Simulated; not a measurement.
**Run report: LuNiSi$_{2}$, single-point calculation**

The run: single-point calculation of LuNiSi$_{2}$ (Cmcm, 8 atoms in the cell). Method and program: DFT PBEsol, scalar-relativistic, plane waves, PAW, spin-polarised.

The structure derives from a Materials Project entry. Figures and captions count atoms from 1; the log counts them from 0 in places.

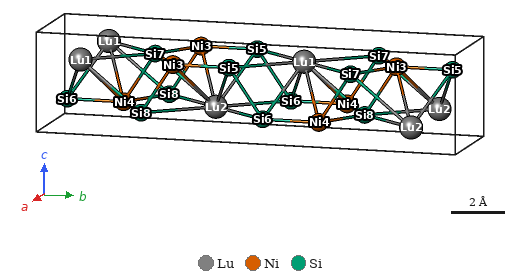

**Figure 1.** The input geometry (ball-and-stick view of the cell 2 times as large as that of the calculation, set on its symmetry axes, seen slightly off an axis; atoms are numbered from 1 in the order of the input). An atom can appear more than once, as a periodic image.

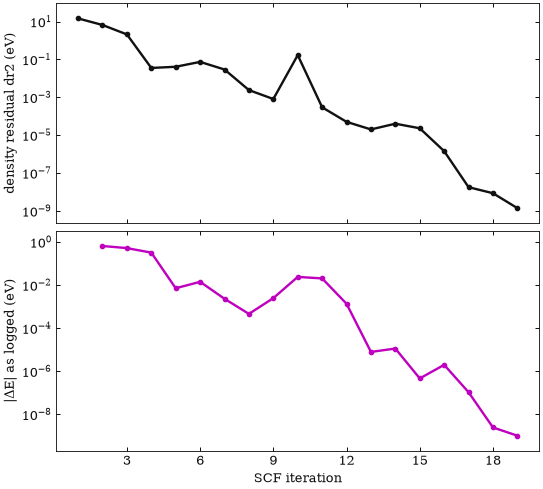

**Figure 2.** Convergence of the self-consistent field: density residual dr2 and size of the energy change against the SCF iteration. The residual falls unevenly and jumps up by a factor of two or more 2 times on the way down.

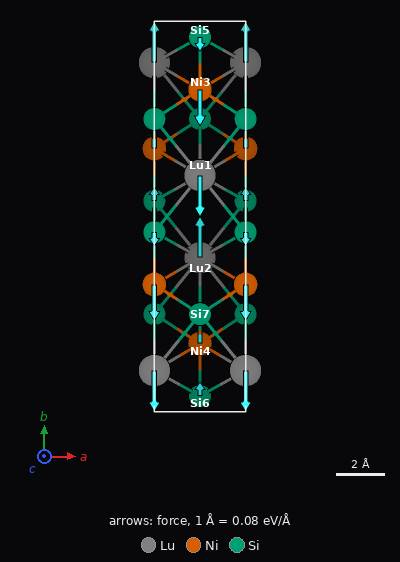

**Figure 3.** Forces on the atoms as teal arrows (ball-and-stick view of the cell 2 times as large as that of the calculation, set on its symmetry axes, along the c axis; atoms are numbered from 1 in the order of the input). The largest act on Lu1, Lu2 (0.14 eV/Å); Ni3, Ni4 (0.13 eV/Å); Si5, Si6 (0.05 eV/Å). The geometry is not a stationary point of this energy.

The input and output of the run follow.

Input file
```yaml
crystal:
  lattice:
    - [1.93977733, -8.30010927, 0.0]
    - [1.93977733, 8.30010927, 0.0]
    - [0.0, 0.0, 3.86606717]
  atoms:
    - { symbol: Lu, position: [0.89457696, 0.10542304, 0.75] }
    - { symbol: Lu, position: [0.10542304, 0.89457696, 0.25] }
    - { symbol: Ni, position: [0.67422791, 0.32577209, 0.75], spin: 0.8 }
    - { symbol: Ni, position: [0.32577209, 0.67422791, 0.25], spin: 0.8 }
    - { symbol: Si, position: [0.54019335, 0.45980665, 0.75] }
    - { symbol: Si, position: [0.45980665, 0.54019335, 0.25] }
    - { symbol: Si, position: [0.25004309, 0.74995691, 0.75] }
    - { symbol: Si, position: [0.74995691, 0.25004309, 0.25] }
basis:
  ecutwfc: 420
kpoints:
  mp_grid: { grid: [6, 6, 6] }
hamiltonian:
  xc: pbesol
scf:
  occupations: { method: gaussian, width: 0.1 }
  lower_state_search: "off"
output:
  forces: true
  stress: true
  eigenvalues: true
  populations: true
magnetization:
  spin_polarized: true
```

Launch command:
```bash
dft run input.yaml --threads 8 --pin off --max-ram 14336MiB --backend cpu --events-out ev --progress --plain --runs-dir out
```

What the program printed
```
basis.fft_grid_basis auto: the FFT boxes are laid along the combinations [[1, 1, 0], [0, 1, 0], [0, 0, 1]] of the cell's own vectors, 3.880, 8.524 and 3.866 Å long. The dense box has 27×60×27 points. Along the cell's own vectors, as sized, it would have 60×60×27, 2.22 times as many. Of the 8 symmetry operations that the crystal satisfies within crystal.symmetry.tolerance (time reversal apart; of a slab, those that keep its plane) the dense box along the cell's own vectors carries 8, and the one as laid loses 4 of those. basis.fft_grid_basis: typed keeps the cell's own vectors: state it where this run's energies or levels are differenced outside the engine with another run's, or held beside a run that keeps those vectors.
Lu: projections on atomic orbitals take those of the free atom [Kr 4d10] 4f14 5s2 5p6 5d1 6s2, of charge +0.00 (hamiltonian.pseudopotentials.projection_atoms); the dataset's partial waves leave at most 5.1e-5 of an orbital's norm unspanned inside its sphere
Engine: dft, x86_64-unknown-linux-gnu
Pseudopotentials: kind: paw
Pseudopotential: Lu, paw, valence charge 25, recommended cutoff 420 eV (normal), Lu.paw
Pseudopotential: Ni, paw, valence charge 18, recommended cutoff 420 eV (normal), Ni.paw
Pseudopotential: Si, paw, valence charge 4, recommended cutoff 420 eV (normal), Si.paw
Functional definition: PBEsol
  exchange = pbesol_x
  correlation = pbesol_c
Crystal: 8 atoms, lattice volume = 124.490 Å³
Basis set: ecut = 420 eV, 2473 PW (Γ), FFT grids on a1+a2, a2, a3, exchange–correlation on 54×120×54 points (8 copies of the dense FFT grid, shifted against one another)
Bands: 63, of which v1, the nominal top of the filled ones, is band 51 counted from 1 (50 counted from 0)
Symmetry: 8 space group operations
Space group: Cmcm (ITA 63), of the structure as read, at distance tolerance 5.0e-5 Å
Magnetic group: BNS 63.457 (UNI 555), of the structure as read, at distance tolerance 5.0e-5 Å
k-points: 52 of 216
Non-local potential: Lu, projectors of the file, l = 0: 3, l = 1: 2, l = 2: 2, l = 3: 3
Non-local potential: Ni, projectors of the file, l = 0: 3, l = 1: 2, l = 2: 3, l = 3: 1
Non-local potential: Si, projectors of the file, l = 0: 2, l = 1: 2, l = 2: 2
PAW form: soft (Blöchl's): semilocal exchange-correlation on the pseudo side does not see the compensation charge
PAW frozen core: Lu, regenerated for the run's functional, and the local potential with it (the file was generated under x = pbe(κ = 0.804, μ = 0.2195149727645171), c = pbe(β = 0.06672455060314922))
PAW frozen core: Ni, regenerated for the run's functional, and the local potential with it (the file was generated under x = pbe(κ = 0.804, μ = 0.2195149727645171), c = pbe(β = 0.06672455060314922))
PAW frozen core: Si, regenerated for the run's functional, and the local potential with it (the file was generated under x = pbe(κ = 0.804, μ = 0.2195149727645171), c = pbe(β = 0.06672455060314922))
PAW one-centre angular grid: Lu, 590 points (default); XC on 64 Gauss nodes
PAW one-centre angular grid: Ni, 590 points (default); XC on 64 Gauss nodes
PAW one-centre angular grid: Si, 110 points (default); XC on 64 Gauss nodes
Initial density: superposition of atomic densities (chi_scale 0.1, normalization cell, long waves kept (reshape's long-wave potential 0.20 eV rms))
Starting moments: Σ|m| = 1.6 μB on 2 of 8 sites
Initial wavefunctions: pseudopotential atomic-orbital guess
Functional: x = pbesol(κ = 0.804, μ = 0.12345679012345678), c = pbesol(β = 0.046)
SCF iter   1: F=—  HF=-43327.244323 eV  |F-HF|=—  |Δ(HF+E_count)|=         —  Δρ=8.35e-2 (↑8.35e-2 ↓3.18e-2)  dr2=1.46e1  dr2_m=9.64e-1  M=0.323 μB ∫|m|=0.695 μB  β_m=0.30  ethr=3.10e-3  ⟨swp⟩=7.8  Hψ=31370  notcnv=0  defer=1
preconditioner: auto → Kerker (q_TF=auto, 2.639 Å⁻¹)  [metal: Δε(μ)=0.015 eV  Ē_g=10.636 eV  σ=0.100 eV  W_gap=0.09  n_scr=44 (ndim 8)  ℏωp=30.1 eV  f_vac=0.000  D(μ)=2.58/eV (n_scr^D=14)]
spin=Collinear: Kerker preconditioning applied to the charge; magnetization (m = ρ↑ − ρ↓) channel mixes plain (no charge-response kernel on spin).
SCF iter   2: F=—  HF=-43326.596734 eV  |F-HF|=—  |Δ(HF+E_count)|=   6.48e-1  Δρ=6.40e-2 (↑1.57e-2 ↓6.40e-2)  dr2=6.58e0  dr2_m=9.47e-1  M=0.122 μB ∫|m|=0.385 μB  β_m=0.30  ethr=3.10e-3  ⟨swp⟩=4.0  Hψ=15040  notcnv=0  defer=556
SCF iter   3: F=—  HF=-43326.079869 eV  |F-HF|=—  |Δ(HF+E_count)|=   5.17e-1  Δρ=2.54e-2 (↑2.54e-2 ↓2.26e-2)  dr2=2.09e0  dr2_m=4.88e-1  M=0.122 μB ∫|m|=0.365 μB  β_m=0.30  ethr=3.10e-3  ⟨swp⟩=2.9  Hψ=12279  notcnv=0  defer=566
SCF iter   4: F=—  HF=-43325.760710 eV  |F-HF|=—  |Δ(HF+E_count)|=   3.19e-1  Δρ=1.65e-2 (↑1.64e-2 ↓1.65e-2)  dr2=3.54e-2  dr2_m=2.95e-1  M=0.105 μB ∫|m|=0.301 μB  β_m=0.30  ethr=2.05e-3  ⟨swp⟩=4.0  Hψ=13426  notcnv=0  defer=597
SCF iter   5: F=—  HF=-43325.753612 eV  |F-HF|=—  |Δ(HF+E_count)|=   7.10e-3  Δρ=1.52e-2 (↑1.09e-2 ↓1.52e-2)  dr2=4.09e-2  dr2_m=1.85e-1  M=0.082 μB ∫|m|=0.243 μB  β_m=0.30  ethr=3.47e-5  ⟨swp⟩=3.0  Hψ=14205  notcnv=0  defer=607
SCF iter   6: F=—  HF=-43325.767675 eV  |F-HF|=—  |Δ(HF+E_count)|=   1.41e-2  Δρ=1.37e-2 (↑1.37e-2 ↓6.12e-3)  dr2=7.41e-2  dr2_m=1.11e-1  M=0.068 μB ∫|m|=0.207 μB  β_m=0.30  ethr=3.47e-5  ⟨swp⟩=2.7  Hψ=12080  notcnv=0  defer=603
SCF iter   7: F=—  HF=-43325.769973 eV  |F-HF|=—  |Δ(HF+E_count)|=   2.30e-3  Δρ=1.03e-2 (↑1.03e-2 ↓5.58e-3)  dr2=2.93e-2  dr2_m=7.12e-2  M=0.053 μB ∫|m|=0.169 μB  β_m=0.30  ethr=3.47e-5  ⟨swp⟩=1.8  Hψ=8482  notcnv=0  defer=582
SCF iter   8: F=—  HF=-43325.770430 eV  |F-HF|=—  |Δ(HF+E_count)|=   4.58e-4  Δρ=6.79e-3 (↑6.79e-3 ↓5.94e-3)  dr2=2.40e-3  dr2_m=4.61e-2  M=0.041 μB ∫|m|=0.136 μB  β_m=0.30  ethr=2.87e-5  ⟨swp⟩=2.0  Hψ=9816  notcnv=0  defer=583
Mixer restart at iter 8: flushing history
spin-set hold released at iteration 8 (site moments contracting): the magnetisation degrees of freedom join the quasi-Newton model from the next iteration; the mixer history was flushed
SCF iter   9: F=—  HF=-43325.772902 eV  |F-HF|=—  |Δ(HF+E_count)|=   2.47e-3  Δρ=5.59e-3 (↑4.60e-3 ↓5.59e-3)  dr2=8.11e-4  dr2_m=2.96e-2  M=0.032 μB ∫|m|=0.111 μB  β_m=0.65  ethr=2.35e-6  ⟨swp⟩=2.0  Hψ=10134  notcnv=0  defer=583
SCF iter  10: F=—  HF=-43325.796726 eV  |F-HF|=—  |Δ(HF+E_count)|=   2.38e-2  Δρ=8.04e-3 (↑8.04e-3 ↓5.78e-3)  dr2=1.69e-1  dr2_m=1.48e-3  M=0.007 μB ∫|m|=0.032 μB  β_m=0.21  ethr=7.95e-7  ⟨swp⟩=3.7  Hψ=17931  notcnv=0  defer=583  recentre
SCF iter  11: F=—  HF=-43325.776436 eV  |F-HF|=—  |Δ(HF+E_count)|=   2.03e-2  Δρ=3.00e-3 (↑2.42e-3 ↓3.00e-3)  dr2=2.96e-4  dr2_m=8.37e-3  M=0.017 μB ∫|m|=0.063 μB  β_m=0.33  ethr=7.95e-7  ⟨swp⟩=3.4  Hψ=18333  notcnv=0  defer=583
SCF iter  12: F=—  HF=-43325.777790 eV  |F-HF|=—  |Δ(HF+E_count)|=   1.35e-3  Δρ=1.61e-4 (↑1.60e-4 ↓1.61e-4)  dr2=5.04e-5  dr2_m=1.58e-5  M=-0.000 μB ∫|m|=0.007 μB  β_m=0.51  ethr=2.90e-7  ⟨swp⟩=2.9  Hψ=13170  notcnv=0  defer=583
SCF iter  13: F=—  HF=-43325.777797 eV  |F-HF|=—  |Δ(HF+E_count)|=   7.86e-6  Δρ=1.05e-4 (↑7.56e-5 ↓1.05e-4)  dr2=2.01e-5  dr2_m=4.70e-6  M=0.000 μB ∫|m|=0.004 μB  β_m=0.66  ethr=4.94e-8  ⟨swp⟩=2.2  Hψ=11651  notcnv=0  defer=583
SCF iter  14: F=—  HF=-43325.777809 eV  |F-HF|=—  |Δ(HF+E_count)|=   1.13e-5  Δρ=1.14e-4 (↑1.14e-4 ↓9.37e-5)  dr2=4.03e-5  dr2_m=3.86e-7  M=0.000 μB ∫|m|=0.001 μB  β_m=0.83  ethr=1.97e-8  ⟨swp⟩=2.1  Hψ=10572  notcnv=0  defer=583
SCF iter  15: F=—  HF=-43325.777809 eV  |F-HF|=—  |Δ(HF+E_count)|=   4.63e-7  Δρ=8.50e-5 (↑8.50e-5 ↓6.83e-5)  dr2=2.31e-5  dr2_m=1.11e-7  M=0.000 μB ∫|m|=0.001 μB  β_m=0.79  ethr=1.97e-8  ⟨swp⟩=2.5  Hψ=10377  notcnv=0  defer=583
SCF iter  16: F=—  HF=-43325.777807 eV  |F-HF|=—  |Δ(HF+E_count)|=   1.98e-6  Δρ=1.94e-5 (↑1.94e-5 ↓1.60e-5)  dr2=1.43e-6  dr2_m=6.12e-9  M=0.000 μB ∫|m|=0.000 μB  β_m=0.55  ethr=1.97e-8  ⟨swp⟩=2.3  Hψ=8600  notcnv=0  defer=583
iter 17 did not close the SCF: its close was put off for a magnetic moment that had not settled (scf_convergence_deferred on its scf_iter line)
SCF iter  17: F=-43325.777807 eV  HF=-43325.777807 eV  |F-HF|=2.51e-8  |Δ(HF+E_count)|=   1.06e-7  Δρ=1.93e-6 (↑1.93e-6 ↓1.42e-6)  dr2=1.79e-8  dr2_m=9.57e-10  M=0.000 μB ∫|m|=0.000 μB  β_m=0.52  ethr=9.80e-11  ⟨swp⟩=14.9  Hψ=48143  notcnv=0
iter 18 did not close the SCF: its close was put off for a magnetic moment that had not settled (scf_convergence_deferred on its scf_iter line)
SCF iter  18: F=-43325.777807 eV  HF=-43325.777807 eV  |F-HF|=6.81e-9  |Δ(HF+E_count)|=   2.46e-9  Δρ=1.05e-6 (↑9.43e-7 ↓1.05e-6)  dr2=8.58e-9  dr2_m=3.26e-10  M=0.000 μB ∫|m|=0.000 μB  β_m=0.76  ethr=1.76e-11  ⟨swp⟩=3.0  Hψ=26510  notcnv=0
SCF iter  19: F=-43325.777807 eV  HF=-43325.777807 eV  |F-HF|=1.38e-9  |Δ(HF+E_count)|=   1.02e-9  Δρ=3.45e-7 (↑2.64e-7 ↓3.45e-7)  dr2=1.40e-9  dr2_m=6.48e-12  M=-0.000 μB ∫|m|=0.000 μB  ethr=8.41e-12  ⟨swp⟩=2.2  Hψ=22326  notcnv=0
WARN: the starting moments were not kept: the SCF closed with an absolute magnetisation of 4.3e-6 μB, where they sum to 1.6 μB in size (2 sites). That is at most 0.1 of that sum. Measured as dr2_m measures the in/out step, that magnetisation stands 4.6e-12 eV from none, at or under the dr2_threshold of 1.0e-7 eV: it is no larger than a step whose dr2_m would equal this threshold. The system may hold no moment; this SCF shows only that its start led to no more than that. To try another start: raise the starting moments (crystal.atoms[].spin, magnetization.per_species, magnetization.initial_magnetization, or on a non-collinear deck that types none of these the spinor_matrix: blocks that start its atoms; where the total moment is fixed, keep their sum and leave initial_magnetization as it is; typed ones take the place of any that the run laid by itself, positive ones on a crystal's lanthanoids without a Hubbard term where scf.initial_density.shell_occupations: [] is typed) or, if the notice of its spin-set hold's release reads "site moments contracting" or "site moments show no strong build", lengthen the hold (scf.mixing.spin_hold: { on: { confirm: 4 } }). Each may lead to a state that holds a moment. A second SCF, from the converged charge density, with the starting moments and any scf.initial_density.shell_occupations laid on it anew, would have followed, and was not run: the deck does not ask for one (magnetization.retry_lost_moments is false, the default). To let it run, set magnetization.retry_lost_moments: true and run the deck again, where that key's refused combinations let it; where memory then withholds it, that run's warning says so.
SCF 1 converged in 19 iterations: F = -43325.777807 eV  dr2 = 1.40e-9
  greatest PAW one-centre occupation: 1.001 electrons in one spin orbital (limit 2), on the Ni atom at site 3 (counted from 0), in its partial waves of l = 1
SCF converged after 19 iterations
Magnetization: -0.0000 μB (51.0000 up, 51.0000 down)
Absolute magnetization: 0.0000 μB (∫|ρ↑−ρ↓|, with the PAW one-centre terms)
Spin contamination: 0.0000 ħ² per cell (⟨S²⟩ above its minimum at these occupations)
Per-site moments (μB) at R_I (Å): [(-5.3470710886074313e-8, 1.2147315716219658), (-5.347071102886275e-8, 1.2147315716219658), (-6.549073345893875e-7, 0.9178137325140067), (-6.549073349802823e-7, 0.9178137325140067), (-9.667885899852781e-9, 0.9178137325140067), (-9.667885957672838e-9, 0.9178137325140067), (9.029174425164871e-8, 0.9511649280577926), (9.029174428067736e-8, 0.9511649280577926)]
Free energy (F): -43325.777807 eV
Harris-Foulkes:  -43325.777807 eV  (|F-HF|=1.38e-9)
Internal energy: -43325.766825 eV  (E = F + TS)
E sigma→0 (E₀):  -43325.772316 eV
Entropy (-TS):   -0.010982 eV (-1.373 meV/atom)
Fermi energy:    14.492942 eV
--- Per-component energies (eV) ---
  E_band       = -545.824029
  E_kinetic    = 1583.956028
  E_local      = -23360.828261  (includes V_loc(G=0)·N_el)
  E_nonlocal   = 2529.550756
  E_hartree    = 9994.252550
  E_xc         = -831.235067
  E_vxc        = -935.061655  (∫ρ·V_xc dr)
  E_paw        = -19692.487773  (= ΣΔE_a)
  E_vpaw       = -351.950707  (= ΣTr[D̂ρ^β])
  E_aug_tail   = 0.001042  (compensation charges beyond the density's cutoff)
  E_ewald      = -13551.881257
  E_core_change = 2.905156  (= ΣΔE_core)
  E_smearing   = -0.010982  (= −TS)
  E_closure    = 0.000000  (closes the sum)
  Σ components = -43325.777807   (vs F -43325.777807, Δ=0.00e0)
--- Forces (eV/Å), atoms counted from 1 ---
  atom   1  Lu    -0.00000000    -0.14326863     0.00000000
  atom   2  Lu     0.00000000     0.14326863    -0.00000000
  atom   3  Ni    -0.00000000    -0.12670588     0.00000000
  atom   4  Ni     0.00000000     0.12670588    -0.00000000
  atom   5  Si    -0.00000000    -0.05065453     0.00000000
  atom   6  Si     0.00000000     0.05065453    -0.00000000
  atom   7  Si    -0.00000000    -0.00002384    -0.00000000
  atom   8  Si     0.00000000     0.00002384     0.00000000
  max |Σ_I F_I| component: 5.42e-20 eV/Å
--- Stress (GPa, compression-positive) ---
       -3.335029       0.000000      -0.000000
        0.000000      -3.471851      -0.000000
       -0.000000      -0.000000      -2.472824
  P = ⅓ Tr σ = -3.0932 GPa (-30.932 kbar)
--- Band table (eV; the first three rows and the last of 104) ---
  k-point 0 ↑: bands = ["-88.8827", "-88.8827", "-49.4799", "-49.4792", "-49.4105", "-49.4102", "-49.4087", "-49.4084", "-41.4389", "-41.4376", "-12.2666", "-12.2069", "-12.1086", "-12.1013", "-12.0699", "-12.0581", "2.3515", "3.7975", "6.6149", "9.0222", "9.4357", "9.5946", "9.6048", "9.6868", "9.7179", "9.7182", "9.7208", "9.7339", "9.7372", "9.7408", "9.7410", "9.7513", "9.7640", "9.7935", "9.8568", "9.9769", "9.9972", "10.7082", "11.1613", "11.7378", "11.7812", "11.7926", "11.8446", "11.8486", "12.1491", "12.8783", "13.2732", "13.3679", "13.5462", "13.7664", "14.5035", "15.0767", "15.6928", "16.6266", "16.6391", "17.1856", "17.3831", "17.4230", "17.7817", "18.0612", "18.4329", "19.5338", "19.5814"]
  k-point 1 ↑: bands = ["-88.8827", "-88.8827", "-49.4798", "-49.4792", "-49.4105", "-49.4102", "-49.4088", "-49.4085", "-41.4383", "-41.4372", "-12.2597", "-12.2082", "-12.1058", "-12.0995", "-12.0944", "-12.0847", "2.6337", "4.0335", "6.8891", "8.0681", "9.1326", "9.6357", "9.6589", "9.6904", "9.7120", "9.7151", "9.7183", "9.7294", "9.7370", "9.7401", "9.7542", "9.7545", "9.7566", "9.7589", "9.8439", "10.0729", "10.1078", "10.7508", "11.0713", "11.2375", "11.5855", "11.6351", "11.7361", "12.1384", "12.1583", "12.5204", "13.0766", "13.2621", "13.9220", "14.2263", "15.1452", "15.3040", "15.3509", "16.1997", "16.5517", "16.6629", "16.8463", "18.2049", "18.4196", "18.4857", "18.5084", "19.1160", "19.4518"]
  k-point 2 ↑: bands = ["-88.8827", "-88.8827", "-49.4796", "-49.4793", "-49.4104", "-49.4102", "-49.4089", "-49.4088", "-41.4370", "-41.4363", "-12.2437", "-12.2149", "-12.1413", "-12.1369", "-12.0999", "-12.0962", "3.4512", "4.7349", "6.3099", "7.2181", "8.2969", "9.6751", "9.6769", "9.6892", "9.7112", "9.7112", "9.7232", "9.7392", "9.7409", "9.7437", "9.7455", "9.7503", "9.7697", "9.7751", "9.7753", "10.2871", "10.3385", "10.5639", "11.0873", "11.2524", "11.4560", "11.5106", "11.7083", "12.0025", "12.0925", "12.4149", "13.1324", "13.3590", "13.4015", "13.9910", "14.6861", "15.0817", "15.8264", "16.0650", "16.9020", "17.1423", "17.3220", "17.3461", "17.6040", "18.0995", "18.5141", "19.0105", "19.8692"]
  k-point 51 ↓: bands = ["-88.8827", "-88.8827", "-49.4795", "-49.4795", "-49.4103", "-49.4103", "-49.4090", "-49.4090", "-41.4361", "-41.4361", "-12.2292", "-12.2292", "-12.1614", "-12.1614", "-12.0958", "-12.0958", "4.8086", "4.8086", "5.7000", "5.7000", "9.5545", "9.5545", "9.6999", "9.6999", "9.7176", "9.7176", "9.7327", "9.7327", "9.7438", "9.7438", "9.7535", "9.7535", "9.7850", "9.7850", "10.1123", "10.1123", "10.3720", "10.3720", "10.7426", "10.7426", "11.8012", "11.8012", "11.9329", "11.9329", "12.0135", "12.0135", "12.7553", "12.7553", "13.3132", "13.3132", "15.2915", "15.2915", "15.8965", "15.8965", "16.5543", "16.5543", "18.1169", "18.1169", "18.4169", "18.4169", "19.0618", "19.0618", "19.6664"]
--- Löwdin populations: 8 sites ---
  site symbol       q [e]    m [muB]
     0     Lu     24.8791    -0.0000
     1     Lu     24.8791    -0.0000
     2     Ni     17.4994    -0.0000
     3     Ni     17.4994    -0.0000
     4     Si      4.1307    -0.0000
     5     Si      4.1307    -0.0000
     6     Si      4.1527     0.0000
     7     Si      4.1527     0.0000
  spilling = 0.006630 (of n_electrons = 102.000000)
```

Summary

| quantity | value |
| --- | --- |
| outcome | converged |
| space group (tolerance 0.01 Å) | Cmcm (63) |
| electrons treated | 102 |
| free energy | −43325.7778 eV |
| Fermi energy | 14.493 eV |
| gap on the k-point mesh | none (metallic) |
| net moment of the cell | 0.00 μB |
| integrated absolute moment | 0.00 μB |
| pressure | −3.09 GPa |
| largest force (length of the vector) | 0.143 eV/Å |
| hardware | 8 threads of Intel Xeon (Granite Rapids), 32 GiB of memory available, shared host |
| wall time | 9.5 s (CPU time 68 s) |
| peak memory | 1.1 GiB |

Notes

The electronic state found may not be the lowest one. The program warns: some starting moments were not kept.
